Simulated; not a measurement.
**Single-point calculation, with input and output: InCo3N**

InCo3N (Pm-3m, 5 atoms in the cell), computed with DFT PBE, scalar-relativistic, plane waves, PAW, no spin polarisation.

The structure derives from a Materials Project entry. It belongs to a series of runs on one base structure; here: volume nm: 1.1 V/V0. Figures and captions count atoms from 1; the log counts them from 0 in places.

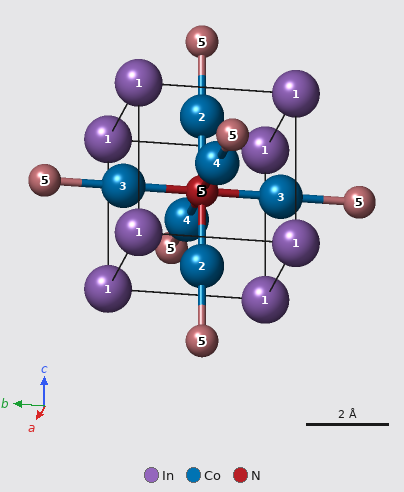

Figure 1. The structure (ball-and-stick view of the cell of the calculation, seen at an oblique angle; neighbours outside the cell are drawn fainter; atoms are numbered from 1 in the order of the input).

The input:
```yaml
crystal:
  lattice:
    - [3.9506406716, 0.0, 0.0]
    - [0.0, 3.9506406716, 0.0]
    - [0.0, 0.0, 3.9506406716]
  atoms:
    - { symbol: In, position: [0.0, 0.0, 0.0] }
    - { symbol: Co, position: [0.5, 0.5, 0.0] }
    - { symbol: Co, position: [0.5, 0.0, 0.5] }
    - { symbol: Co, position: [0.0, 0.5, 0.5] }
    - { symbol: "N", position: [0.5, 0.5, 0.5] }
basis:
  ecutwfc: 420
kpoints:
  mp_grid: { grid: [10, 10, 10] }
hamiltonian:
  xc: pbe
scf:
  occupations: { method: gaussian, width: 0.1 }
  lower_state_search: "off"
output:
  forces: true
  stress: true
  eigenvalues: true
  write_density: true
  write_potential: true
  elf: true
  volumetric_format: npy
```

Command:
```bash
dft run input.yaml --threads 1 --pin off --max-ram 2560MiB --backend cpu --events-out ev --progress --plain --runs-dir out
```

Output:
```
Engine: dft, aarch64-unknown-linux-gnu
Pseudopotentials: kind: paw
Pseudopotential: In, paw, valence charge 13, recommended cutoff 420 eV (normal), In.paw
Pseudopotential: Co, paw, valence charge 17, recommended cutoff 420 eV (normal), Co.paw
Pseudopotential: N, paw, valence charge 5, recommended cutoff 420 eV (normal), N.paw
Functional definition: PBE
  parameter kappa = 0.804
  parameter beta = 0.06672455060314922
  exchange = pbe_x(kappa = kappa, mu = beta*pi^2/3)
  correlation = pbe_c(beta = beta)
Crystal: 5 atoms, lattice volume = 61.660 Å³
Basis set: ecut = 420 eV, 1213 PW (Γ), exchange–correlation on 54×54×54 points (8 copies of the dense FFT grid, shifted against one another)
Bands: 42, of which v1, the nominal top of the filled ones, is band 35 counted from 1 (34 counted from 0)
Symmetry: 48 space group operations
Space group: Pm-3m (ITA 221), of the structure as read, at distance tolerance 4.0e-5 Å
k-points: 56 of 1000
Non-local potential: In, projectors of the file, l = 0: 2, l = 1: 2, l = 2: 2, l = 3: 2
Non-local potential: Co, projectors of the file, l = 0: 3, l = 1: 2, l = 2: 3, l = 3: 1
Non-local potential: N, projectors of the file, l = 0: 2, l = 1: 2, l = 2: 1
PAW form: soft (Blöchl's): semilocal exchange-correlation on the pseudo side does not see the compensation charge
PAW one-centre angular grid: In, 590 points (default); XC on 64 Gauss nodes
PAW one-centre angular grid: Co, 590 points (default); XC on 64 Gauss nodes
PAW one-centre angular grid: N, 110 points (default); XC on 64 Gauss nodes
Initial density: superposition of atomic densities (neutral atoms: chi_scale 0, normalization atom), corrected by the library's trained network
Initial wavefunctions: pseudopotential atomic-orbital guess
Functional: x = pbe(κ = 0.804, μ = 0.2195149727645171), c = pbe(β = 0.06672455060314922)
SCF iter   1: F=—  HF=-21359.937588 eV  |F-HF|=—  |Δ(HF+E_count)|=         —  Δρ=4.92e-3  dr2=3.36e-3  ethr=1.77e-3  ⟨swp⟩=6.1  Hψ=8142  notcnv=0
preconditioner: auto → Kerker (q_TF=auto, 2.780 Å⁻¹)  [metal: Δε(μ)=0.010 eV  Ē_g=8.903 eV  σ=0.100 eV  W_gap=0.05  n_scr=26 (ndim 8)  ℏωp=31.7 eV  f_vac=0.000  D(μ)=7.75/eV (n_scr^D=92)]
SCF iter   2: F=—  HF=-21359.938373 eV  |F-HF|=—  |Δ(HF+E_count)|=   7.85e-4  Δρ=2.44e-3  dr2=9.76e-4  ethr=4.87e-6  ⟨swp⟩=2.3  Hψ=4345  notcnv=0
SCF iter   3: F=—  HF=-21359.938332 eV  |F-HF|=—  |Δ(HF+E_count)|=   4.10e-5  Δρ=5.67e-4  dr2=1.41e-4  ethr=1.42e-6  ⟨swp⟩=2.0  Hψ=2613  notcnv=0
SCF iter   4: F=—  HF=-21359.938315 eV  |F-HF|=—  |Δ(HF+E_count)|=   1.64e-5  Δρ=1.37e-4  dr2=1.59e-5  ethr=2.04e-7  ⟨swp⟩=2.1  Hψ=2721  notcnv=0
SCF iter   5: F=—  HF=-21359.938641 eV  |F-HF|=—  |Δ(HF+E_count)|=   3.26e-4  Δρ=5.81e-5  dr2=2.37e-6  ethr=2.31e-8  ⟨swp⟩=2.0  Hψ=3371  notcnv=0
SCF iter   6: F=—  HF=-21359.938640 eV  |F-HF|=—  |Δ(HF+E_count)|=   7.10e-7  Δρ=3.37e-5  dr2=4.20e-7  ethr=3.43e-9  ⟨swp⟩=2.2  Hψ=3267  notcnv=0
SCF iter   7: F=-21359.938640 eV  HF=-21359.938640 eV  |F-HF|=1.23e-8  |Δ(HF+E_count)|=   6.75e-8  Δρ=7.18e-6  dr2=2.27e-8  ethr=1.45e-10  ⟨swp⟩=11.2  Hψ=15285  notcnv=0
SCF 1 converged in 7 iterations: F = -21359.938640 eV  dr2 = 2.27e-8
  greatest PAW one-centre occupation: 1.001 electrons in one spin orbital (limit 2), on the Co atom at site 2 (counted from 0), in its partial waves of l = 1
SCF converged after 7 iterations
Free energy (F): -21359.938640 eV
Harris-Foulkes:  -21359.938640 eV  (|F-HF|=1.23e-8)
Internal energy: -21359.899624 eV  (E = F + TS)
E sigma→0 (E₀):  -21359.919132 eV
Entropy (-TS):   -0.039016 eV (-7.803 meV/atom)
Fermi energy:    15.565717 eV
--- Per-component energies (eV) ---
  E_band       = -803.287909
  E_kinetic    = 1726.049829
  E_local      = -10829.197245  (includes V_loc(G=0)·N_el)
  E_nonlocal   = 1793.811803
  E_hartree    = 4547.471988
  E_xc         = -747.169897
  E_vxc        = -784.584010  (∫ρ·V_xc dr)
  E_paw        = -8836.937088  (= ΣΔE_a)
  E_vpaw       = -1804.298950  (= ΣTr[D̂ρ^β])
  E_aug_tail   = 0.000369  (compensation charges beyond the density's cutoff)
  E_ewald      = -9013.929384
  E_smearing   = -0.039016  (= −TS)
  E_closure    = 0.000000  (closes the sum)
  Σ components = -21359.938640   (vs F -21359.938640, Δ=0.00e0)
--- Forces (eV/Å), atoms counted from 1 ---
  atom   1  In     0.00000000     0.00000000     0.00000000
  atom   2  Co     0.00000000     0.00000000     0.00000000
  atom   3  Co     0.00000000    -0.00000000    -0.00000000
  atom   4  Co     0.00000000     0.00000000    -0.00000000
  atom   5  N     -0.00000000    -0.00000000    -0.00000000
  max |Σ_I F_I| component: 1.75e-28 eV/Å
--- Stress (GPa, compression-positive) ---
      -15.756425       0.000000      -0.000000
        0.000000     -15.756425       0.000000
        0.000000       0.000000     -15.756425
  P = ⅓ Tr σ = -15.7564 GPa (-157.564 kbar)
--- Band table (eV; the first three rows and the last of 56) ---
  k-point 0: bands = ["-79.1312", "-79.1188", "-79.1188", "-42.8846", "-42.8846", "-42.8846", "-42.2245", "-42.2245", "-42.2245", "-42.2169", "-42.2169", "-42.2169", "-1.1438", "1.0723", "1.0723", "1.1404", "1.1404", "1.1404", "7.2695", "10.6495", "10.6495", "10.6495", "12.8888", "12.8888", "12.8888", "13.2210", "13.2210", "14.5453", "14.5453", "14.8288", "14.8288", "14.8288", "15.4080", "15.4080", "15.4080", "15.6597", "16.8299", "17.9665", "17.9665", "17.9665", "20.9511", "20.9511"]
  k-point 1: bands = ["-79.1309", "-79.1190", "-79.1188", "-42.8846", "-42.8846", "-42.8846", "-42.2247", "-42.2243", "-42.2243", "-42.2171", "-42.2171", "-42.2170", "-1.1084", "1.0743", "1.0823", "1.1393", "1.1393", "1.1411", "7.3072", "10.4413", "10.6189", "10.6189", "12.8985", "12.9182", "12.9182", "13.1520", "13.2751", "14.5438", "14.5656", "14.7830", "14.7830", "14.8133", "15.4015", "15.4015", "15.4081", "15.6233", "16.8583", "17.6630", "18.1240", "18.1240", "20.9795", "21.4024"]
  k-point 2: bands = ["-79.1302", "-79.1198", "-79.1188", "-42.8844", "-42.8844", "-42.8843", "-42.2253", "-42.2239", "-42.2239", "-42.2178", "-42.2178", "-42.2171", "-1.0128", "1.0796", "1.1085", "1.1366", "1.1366", "1.1429", "7.3853", "10.0359", "10.5432", "10.5432", "12.8458", "12.9246", "12.9794", "12.9794", "13.4300", "14.5146", "14.5379", "14.6954", "14.6954", "14.7721", "15.3856", "15.3856", "15.4084", "15.5165", "16.9610", "17.2686", "18.5329", "18.5329", "21.0710", "22.2629"]
  k-point 55: bands = ["-79.1229", "-79.1229", "-79.1229", "-42.9468", "-42.8517", "-42.8517", "-42.2496", "-42.2496", "-42.2496", "-42.1943", "-42.1943", "-42.1943", "0.0342", "1.0631", "1.0631", "1.0631", "1.2376", "1.2376", "8.3560", "8.3560", "8.3560", "10.0679", "13.3479", "13.3479", "13.3479", "13.7617", "13.7617", "13.7617", "14.0363", "14.0363", "14.0363", "15.0804", "15.0804", "15.4532", "15.4532", "15.4532", "16.7480", "16.7480", "16.7480", "17.3906", "22.8621", "22.8621"]
```

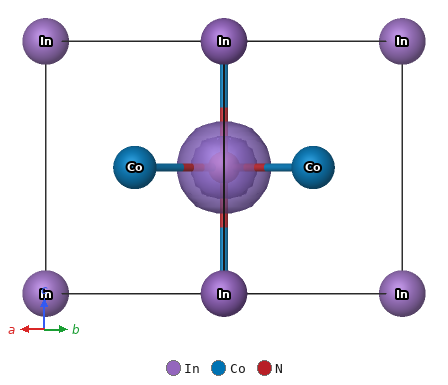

Figure 2. Isosurface of the ELF at 0.75 (purple), seen along [110]. Only the valence region is drawn (cores and ρ < 0.01 e/Å³ removed). Sticks mark near contacts. The outline is the cell set on symmetry axes. Profiles from the grid: Co–N (1.98 Å): the ELF is about 0.25 at the midpoint (a polar contact without a shared pair, in a metal). In–Co (2.79 Å): the ELF is about 0.25 at the midpoint; no localised pair between them. The fields are those of the smooth PAW valence density.

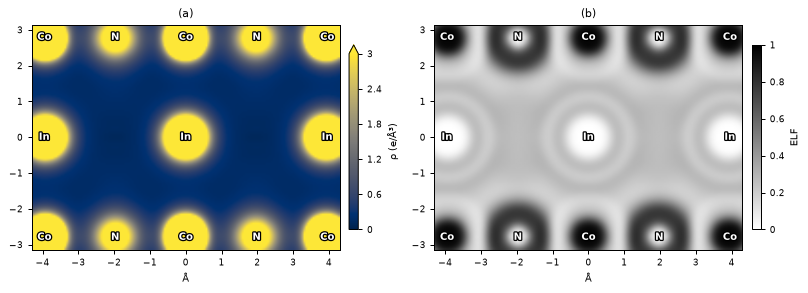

Figure 3. (a) valence pseudo-density; (b) electron localisation function on the (101̄) plane of the conventional cell. Atoms in the plane: In, Co and N. Co–N (1.98 Å): ρ at the midpoint is about 0.7 e/Å³; the ELF is about 0.25 at the midpoint (a polar contact without a shared pair, in a metal). In–Co (2.79 Å): the density is about 0.23 e/Å³ at the midpoint; the ELF is about 0.25 at the midpoint (no shared electron pair). Away from the nuclei the density in this plane falls to 0.1 e/Å³ at its lowest. The strong features right at Co lie inside the PAW spheres (semicore, d or f shells) and say nothing about bonding.

Results in brief:

```json
{"quantity": "outcome", "value": "converged"}
{"quantity": "space group (tolerance 0.01 Å)", "value": "Pm-3m (221)"}
{"quantity": "electrons treated", "value": "69"}
{"quantity": "free energy", "value": "−21359.9386 eV"}
{"quantity": "Fermi energy", "value": "15.566 eV"}
{"quantity": "gap on the k-point mesh", "value": "none (metallic)"}
{"quantity": "pressure", "value": "−15.76 GPa"}
{"quantity": "largest force (length of the vector)", "value": "under 0.001 eV/Å"}
{"quantity": "hardware", "value": "1 thread of Arm Neoverse V2, 24 GiB of memory available, shared host"}
{"quantity": "wall time", "value": "11 s"}
{"quantity": "peak memory", "value": "0.4 GiB"}
```

Notes:

The run has no spin polarisation, so a magnetic state may lie lower. The cell is under a tension of 15.8 GPa at this level, so it is not at its equilibrium volume.
